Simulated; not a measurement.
**Single-point calculation of W$_{3}$O$_{8}$ (part 1 of 2)**

System: W$_{3}$O$_{8}$ (P-1, 11 atoms in the cell).
Method: DFT r2SCAN, scalar-relativistic, plane waves, PAW, spin-polarised.

The structure derives from a Materials Project entry. It belongs to a series of runs on one base structure; here: structure listed in a database for this formula (P-1, No. 2). Figures and captions count atoms from 1; the log counts them from 0 in places.

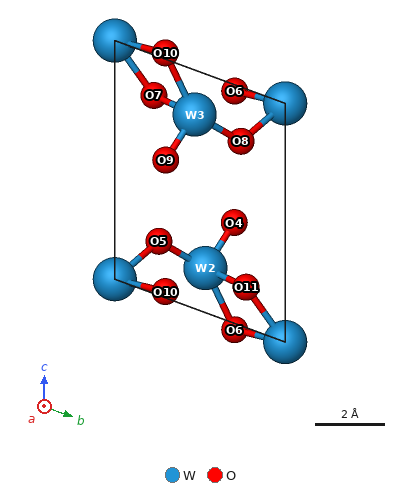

*The input geometry (ball-and-stick view of the cell of the calculation, along the a axis; atoms are numbered from 1 in the order of the input). An atom can appear more than once, as a periodic image.*

Near neighbours in the periodic cell (some may lie outside the picture): W has 6 O at 2.05 to 2.14 Å; W has 5 O at 1.73 to 2.12 Å; O has 1 W at 1.73 Å; O has 2 W at 1.86 to 2.05 Å; O has 3 W at 2.00 to 2.14 Å.

### Input file
```yaml
crystal:
  lattice:
    - [5.167734, 0.0, 0.0]
    - [-1.381544, 5.276586, 0.0]
    - [-0.511726, -2.399465, 6.505745]
  atoms:
    - { symbol: W, position: [0.5, 0.0, 0.0] }
    - { symbol: W, position: [0.240762, 0.531719, 0.186773] }
    - { symbol: W, position: [0.759238, 0.468281, 0.813227] }
    - { symbol: O, position: [0.168391, 0.70115, 0.422068] }
    - { symbol: O, position: [0.366617, 0.25893, 0.227059] }
    - { symbol: O, position: [0.123459, 0.703634, 0.973685] }
    - { symbol: O, position: [0.424735, 0.229595, 0.830464] }
    - { symbol: O, position: [0.633383, 0.74107, 0.772941] }
    - { symbol: O, position: [0.831609, 0.29885, 0.577932] }
    - { symbol: O, position: [0.876541, 0.296366, 0.026315] }
    - { symbol: O, position: [0.575265, 0.770405, 0.169536] }
basis:
  ecutwfc: 500
kpoints:
  mp_grid: { grid: [4, 4, 4] }
hamiltonian:
  xc: r2scan
scf:
  occupations: { method: gaussian, width: 0.1 }
  lower_state_search: "off"
output:
  forces: true
  stress: true
  eigenvalues: true
  populations: true
magnetization:
  spin_polarized: true
```

Launch command:
```bash
dft run input.yaml --threads 1 --pin off --max-ram 3072MiB --backend cpu --events-out ev --progress --plain --runs-dir out
```

### Log
```
band count auto-derived: 62 (N_el = 90.0; filled up to band 45; 56 by the electrons, moments and atoms)
Engine: dft, aarch64-unknown-linux-gnu
Pseudopotentials: kind: paw
Pseudopotential: W, paw, valence charge 14, recommended cutoff 500 eV (meta_gga), W.paw
Pseudopotential: O, paw, valence charge 6, recommended cutoff 500 eV (meta_gga), O.paw
Functional definition: r2SCAN
  parameter k0 = 0.174
  parameter k1 = 0.065
  parameter a1 = 4.9479
  exchange = r2scan_x(k0 = k0, k1 = k1, a1 = a1)
  correlation = r2scan_c
Crystal: 11 atoms, lattice volume = 177.399 Å³
Basis set: ecut = 500 eV, 4503 PW (Γ), exchange–correlation on 160×160×216 points (64 copies of the dense FFT grid, shifted against one another)
Bands: 62, of which v1, the nominal top of the filled ones, is band 45 counted from 1 (44 counted from 0)
Symmetry: 2 space group operations
Space group: P-1 (ITA 2), of the structure as read, at distance tolerance 5.6e-5 Å
k-points: 36 of 64
Non-local potential: W, projectors of the file, l = 0: 3, l = 1: 2, l = 2: 2, l = 3: 1
Non-local potential: O, projectors of the file, l = 0: 2, l = 1: 2, l = 2: 1
PAW form: soft (Blöchl's): semilocal exchange-correlation on the pseudo side does not see the compensation charge
PAW frozen core: W, regenerated for the run's functional (the file was generated under x = pbe(κ = 0.804, μ = 0.2195149727645171), c = pbe(β = 0.06672455060314922))
PAW frozen core: O, regenerated for the run's functional (the file was generated under x = pbe(κ = 0.804, μ = 0.2195149727645171), c = pbe(β = 0.06672455060314922))
PAW one-centre angular grid: W, 590 points (default); XC on 160 Gauss nodes
PAW one-centre angular grid: O, 302 points (default); XC on 160 Gauss nodes
Initial density: superposition of atomic densities (chi_scale 0.1, normalization cell, long waves kept (reshape's long-wave potential 0.17 eV rms))
Initial wavefunctions: pseudopotential atomic-orbital guess
Functional: x = r2scan, c = r2scan; τ floored in thin density (d = 2e-4 eV/Å³)
SCF iter   1: F=-35732.902803 eV  HF=-35743.476911 eV  |F-HF|=1.06e1  |Δ(HF+E_count)|=         —  Δρ=4.60e-2 (↑4.60e-2 ↓4.60e-2)  dr2=1.56e1  dr2_τ=4.85e-1  dr2_m=0.00e0  M=0.000 μB ∫|m|=0.000 μB  β_m=0.30  ethr=3.10e-3  ⟨swp⟩=6.0  Hψ=8456  notcnv=0  defer=36
preconditioner: auto → none  [metal: Δε(μ)=0.004 eV  Ē_g=13.463 eV  σ=0.100 eV  W_gap=0.02  n_scr=38 (ndim 8)  ℏωp=22.6 eV  f_vac=0.156  D(μ)=12.17/eV (n_scr^D=122)  sad-step TF]
SCF iter   2: F=-35740.091601 eV  HF=-35741.105555 eV  |F-HF|=1.01e0  |Δ(HF+E_count)|=    2.37e0  Δρ=2.42e-2 (↑2.42e-2 ↓2.42e-2)  dr2=3.50e0  dr2_τ=1.09e-1  dr2_m=0.00e0  M=0.000 μB ∫|m|=0.000 μB  β_m=0.41  ethr=3.10e-3  ⟨swp⟩=2.0  Hψ=4218  notcnv=0  defer=301
SCF iter   3: F=-35740.745806 eV  HF=-35741.236581 eV  |F-HF|=4.91e-1  |Δ(HF+E_count)|=   1.31e-1  Δρ=1.28e-2 (↑1.28e-2 ↓1.28e-2)  dr2=1.04e0  dr2_τ=2.05e-2  dr2_m=0.00e0  M=0.000 μB ∫|m|=0.000 μB  β_m=0.46  ethr=3.10e-3  ⟨swp⟩=2.7  Hψ=3977  notcnv=0  defer=314
SCF iter   4: F=-35740.481101 eV  HF=-35741.353296 eV  |F-HF|=8.72e-1  |Δ(HF+E_count)|=   1.17e-1  Δρ=1.11e-2 (↑1.11e-2 ↓1.11e-2)  dr2=1.04e0  dr2_τ=2.68e-2  dr2_m=0.00e0  M=0.000 μB ∫|m|=0.000 μB  β_m=0.37  ethr=1.15e-3  ⟨swp⟩=3.0  Hψ=3556  notcnv=0  defer=314
SCF iter   5: F=-35741.640401 eV  HF=-35740.932640 eV  |F-HF|=7.08e-1  |Δ(HF+E_count)|=   4.21e-1  Δρ=2.29e-2 (↑2.29e-2 ↓2.02e-2)  dr2=1.85e-1  dr2_τ=9.72e-2  dr2_m=7.06e-1  M=2.000 μB ∫|m|=2.000 μB  ethr=1.15e-3  ⟨swp⟩=2.0  Hψ=2994  notcnv=0  defer=314
Mixer restart at iter 5: flushing history
SCF iter   6: F=-35741.768735 eV  HF=-35741.931125 eV  |F-HF|=1.62e-1  |Δ(HF+E_count)|=         —  Δρ=9.37e-3 (↑9.37e-3 ↓6.00e-3)  dr2=3.02e-1  dr2_τ=9.87e-3  dr2_m=3.30e-2  M=2.000 μB ∫|m|=2.085 μB  β_m=0.37  ethr=2.06e-4  ⟨swp⟩=3.8  Hψ=10118  notcnv=0  defer=626
SCF iter   7: F=-35741.841887 eV  HF=-35741.923603 eV  |F-HF|=8.17e-2  |Δ(HF+E_count)|=   7.52e-3  Δρ=4.60e-3 (↑4.60e-3 ↓4.57e-3)  dr2=1.35e-1  dr2_τ=5.51e-3  dr2_m=9.59e-3  M=1.999 μB ∫|m|=2.105 μB  β_m=0.35  ethr=2.06e-4  ⟨swp⟩=2.0  Hψ=8623  notcnv=0  defer=636
SCF iter   8: F=-35741.921535 eV  HF=-35741.913582 eV  |F-HF|=7.95e-3  |Δ(HF+E_count)|=   1.00e-2  Δρ=3.77e-3 (↑3.77e-3 ↓2.93e-3)  dr2=2.18e-2  dr2_τ=8.59e-4  dr2_m=9.01e-3  M=2.000 μB ∫|m|=2.116 μB  β_m=0.44  ethr=1.50e-4  ⟨swp⟩=2.0  Hψ=6444  notcnv=0  defer=636
SCF iter   9: F=-35741.919862 eV  HF=-35741.928288 eV  |F-HF|=8.43e-3  |Δ(HF+E_count)|=   1.47e-2  Δρ=2.33e-3 (↑2.33e-3 ↓1.73e-3)  dr2=1.63e-2  dr2_τ=3.87e-4  dr2_m=2.65e-3  M=2.000 μB ∫|m|=2.144 μB  β_m=0.36  ethr=2.42e-5  ⟨swp⟩=2.0  Hψ=7382  notcnv=0  defer=634
SCF iter  10: F=-35741.930436 eV  HF=-35741.929497 eV  |F-HF|=9.38e-4  |Δ(HF+E_count)|=   1.21e-3  Δρ=8.90e-4 (↑8.90e-4 ↓7.57e-4)  dr2=6.21e-4  dr2_τ=4.46e-5  dr2_m=8.64e-4  M=2.000 μB ∫|m|=2.157 μB  β_m=0.44  ethr=1.81e-5  ⟨swp⟩=2.0  Hψ=5978  notcnv=0  defer=634
SCF iter  11: F=-35741.929814 eV  HF=-35741.931136 eV  |F-HF|=1.32e-3  |Δ(HF+E_count)|=   1.64e-3  Δρ=6.13e-4 (↑6.13e-4 ↓5.35e-4)  dr2=1.75e-3  dr2_τ=5.11e-5  dr2_m=2.16e-4  M=2.000 μB ∫|m|=2.170 μB  β_m=0.44  ethr=6.90e-7  ⟨swp⟩=2.0  Hψ=7214  notcnv=0  defer=634
SCF iter  12: F=-35741.931182 eV  HF=-35741.931135 eV  |F-HF|=4.77e-5  |Δ(HF+E_count)|=   1.46e-6  Δρ=2.36e-4 (↑2.36e-4 ↓1.79e-4)  dr2=2.63e-5  dr2_τ=2.32e-6  dr2_m=6.12e-5  M=2.000 μB ∫|m|=2.176 μB  β_m=0.57  ethr=6.90e-7  ⟨swp⟩=2.0  Hψ=6670  notcnv=0  defer=634
SCF iter  13: F=-35741.931315 eV  HF=-35741.931324 eV  |F-HF|=9.30e-6  |Δ(HF+E_count)|=   1.90e-4  Δρ=1.15e-4 (↑1.15e-4 ↓7.99e-5)  dr2=2.47e-5  dr2_τ=8.51e-7  dr2_m=9.35e-6  M=2.000 μB ∫|m|=2.183 μB  β_m=0.57  ethr=2.92e-8  ⟨swp⟩=2.2  Hψ=7286  notcnv=0  defer=634
SCF iter  14: F=-35741.931330 eV  HF=-35741.931334 eV  |F-HF|=4.15e-6  |Δ(HF+E_count)|=   1.01e-5  Δρ=6.54e-5 (↑6.54e-5 ↓5.23e-5)  dr2=1.04e-5  dr2_τ=3.77e-7  dr2_m=2.73e-6  M=2.000 μB ∫|m|=2.185 μB  β_m=0.55  ethr=2.74e-8  ⟨swp⟩=2.0  Hψ=6671  notcnv=0  defer=634
SCF iter  15: F=-35741.931339 eV  HF=-35741.931338 eV  |F-HF|=7.46e-7  |Δ(HF+E_count)|=   3.86e-6  Δρ=4.07e-5 (↑4.07e-5 ↓1.26e-5)  dr2=1.40e-6  dr2_τ=5.95e-8  dr2_m=9.29e-7  M=2.000 μB ∫|m|=2.186 μB  β_m=0.62  ethr=1.16e-8  ⟨swp⟩=2.0  Hψ=6436  notcnv=0  defer=634
SCF iter  16: F=-35741.931339 eV  HF=-35741.931341 eV  |F-HF|=1.71e-6  |Δ(HF+E_count)|=   2.60e-6  Δρ=2.74e-5 (↑2.74e-5 ↓1.80e-5)  dr2=2.60e-6  dr2_τ=7.74e-8  dr2_m=2.72e-7  M=2.000 μB ∫|m|=2.187 μB  β_m=0.53  ethr=1.56e-9  ⟨swp⟩=2.2  Hψ=6935  notcnv=0  defer=634
SCF iter  17: F=-35741.931341 eV  HF=-35741.931341 eV  |F-HF|=1.93e-8  |Δ(HF+E_count)|=   1.62e-7  Δρ=1.66e-5 (↑1.66e-5 ↓7.57e-6)  dr2=3.98e-7  dr2_τ=1.33e-8  dr2_m=1.63e-7  M=2.000 μB ∫|m|=2.187 μB  β_m=0.60  ethr=1.56e-9  ⟨swp⟩=2.0  Hψ=6419  notcnv=0  defer=634
SCF iter  18: F=-35741.931341 eV  HF=-35741.931341 eV  |F-HF|=1.32e-7  |Δ(HF+E_count)|=   4.25e-7  Δρ=7.47e-6 (↑7.47e-6 ↓5.71e-6)  dr2=2.14e-7  dr2_τ=6.58e-9  dr2_m=3.60e-8  M=2.000 μB ∫|m|=2.187 μB  β_m=0.56  ethr=4.43e-10  ⟨swp⟩=2.0  Hψ=6936  notcnv=0  defer=634
iter 19 did not close the SCF: its close was put off for a magnetic moment that had not settled (scf_convergence_deferred on its scf_iter line)
SCF iter  19: F=-35741.931341 eV  HF=-35741.931341 eV  |F-HF|=5.16e-8  |Δ(HF+E_count)|=   4.36e-8  Δρ=5.73e-6 (↑5.73e-6 ↓3.38e-6)  dr2=8.75e-8  dr2_τ=3.02e-9  dr2_m=1.61e-8  M=2.000 μB ∫|m|=2.187 μB  β_m=0.51  ethr=1.11e-10  ⟨swp⟩=10.8  Hψ=21141  notcnv=0
iter 20 did not close the SCF: its close was put off for a magnetic moment that had not settled (scf_convergence_deferred on its scf_iter line)
SCF iter  20: F=-35741.931341 eV  HF=-35741.931341 eV  |F-HF|=6.62e-8  |Δ(HF+E_count)|=   3.35e-8  Δρ=3.96e-6 (↑3.96e-6 ↓2.59e-6)  dr2=8.04e-8  dr2_τ=1.92e-9  dr2_m=5.63e-9  M=2.000 μB ∫|m|=2.187 μB  β_m=0.40  ethr=9.72e-11  ⟨swp⟩=2.2  Hψ=13559  notcnv=0
iter 21 did not close the SCF: its close was put off for a magnetic moment that had not settled (scf_convergence_deferred on its scf_iter line)
SCF iter  21: F=-35741.931341 eV  HF=-35741.931341 eV  |F-HF|=2.95e-9  |Δ(HF+E_count)|=   7.28e-9  Δρ=2.22e-6 (↑2.22e-6 ↓1.09e-6)  dr2=3.54e-9  dr2_τ=1.81e-10  dr2_m=3.47e-9  M=2.000 μB ∫|m|=2.187 μB  β_m=0.55  ethr=8.93e-11  ⟨swp⟩=2.1  Hψ=12739  notcnv=0
SCF iter  22: F=-35741.931341 eV  HF=-35741.931341 eV  |F-HF|=1.48e-9  |Δ(HF+E_count)|=   6.45e-9  Δρ=1.46e-6 (↑1.46e-6 ↓8.12e-7)  dr2=4.26e-9  dr2_τ=1.33e-10  dr2_m=1.31e-9  M=2.000 μB ∫|m|=2.187 μB  ethr=3.93e-12  ⟨swp⟩=1.3  Hψ=11702  notcnv=0
SCF 1 converged in 22 iterations: F = -35741.931341 eV  dr2 = 4.26e-9
  greatest PAW one-centre occupation: 0.999 electrons in one spin orbital (limit 2), on the W atom at site 0 (counted from 0), in its partial waves of l = 0
```

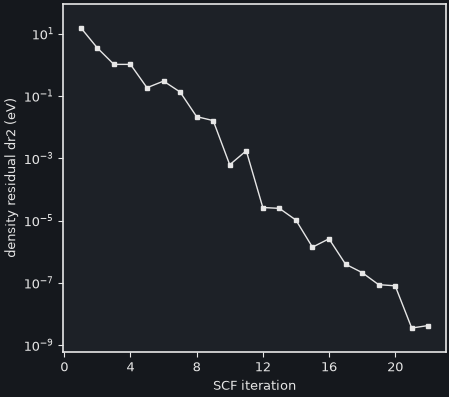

*Convergence of the self-consistent field: density residual dr2 against the SCF iteration.*

The residual comes down, with one marked jump up, by a factor of about 3, at step 11.

```
SCF converged after 22 iterations
Magnetization: 2.0000 μB (46.0000 up, 44.0000 down)
Absolute magnetization: 2.1933 μB (∫|ρ↑−ρ↓|, with the PAW one-centre terms)
Spin contamination: 0.0118 ħ² per cell (⟨S²⟩ above its minimum at these occupations)
Per-site moments (μB) at R_I (Å): [(0.8951793751253246, 0.8463691429068364), (0.05070726396030552, 0.7123793597516792), (0.05070726396030548, 0.7123793597516791), (0.0008505058331267826, 0.7123793597516792), (-0.023451083131464153, 0.7652396131346944), (0.02149208500138288, 0.8249327904411891), (0.01614489758018236, 0.7919848414066357), (-0.023451083131464136, 0.7652396131346942), (0.0008505058331267678, 0.7123793597516791), (0.02149208500138282, 0.8249327904411894), (0.0161448975801823, 0.7919848414066355)]
Free energy (F): -35741.931341 eV
Harris-Foulkes:  -35741.931341 eV  (|F-HF|=1.48e-9)
Internal energy: -35741.931340 eV  (E = F + TS)
E sigma→0 (E₀):  -35741.931341 eV
Entropy (-TS):   -0.000001 eV (-0.000 meV/atom)
Fermi energy:    6.565620 eV
```

The r2SCAN single point behind this (11 atoms in its input) needed 4.5 min of wall time on one thread of Arm Neoverse V1, with a peak memory of 1.2 GiB. The host was shared, and the program was a development build.
